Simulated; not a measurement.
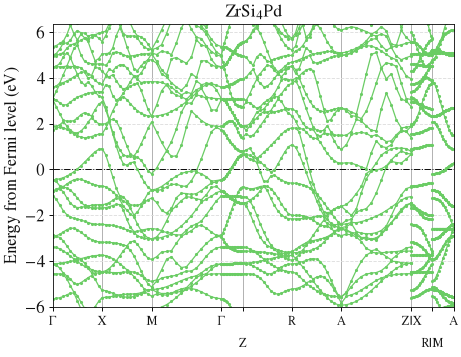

Band structure. Energies are counted from the Fermi level.

Q: Which Bravais lattice do the labels of the path belong to?

A: A primitive tetragonal lattice: the path Γ–X–M–Γ–Z–R–A–Z|X–R|M–A runs through the special points of its Brillouin zone.

The material is ZrSi₄Pd, space group P4/mmm (No. 123), 6 atoms in the cell.

Computed with an electronic-structure code: DFT PBE, scalar-relativistic, plane waves, PAW, no spin polarisation, 12×12×6 k mesh.

Q: Metal, semiconductor or insulator?

A: A metal: 4 bands cross the Fermi level along this path.

Q: On which lines of the path do bands cross the Fermi level?

A: Bands cross the Fermi level on Γ–X, X–M, M–Γ, Γ–Z, Z–R, R–A, A–Z and M–A, and not on X–R.

Q: Which levels at Z lie nearest to the Fermi level?

A: At Z the nearest levels lie 0.76 eV below and 0.67 eV above the Fermi level.

The structure is an invented one, so it need not be a known or stable phase.

The PBE single point behind this (6 atoms in its input) took 61 s of wall time on one thread of Intel Xeon 6975P-C (Granite Rapids), with a peak memory of 0.73 GiB. The host was shared, and the program was a development build.
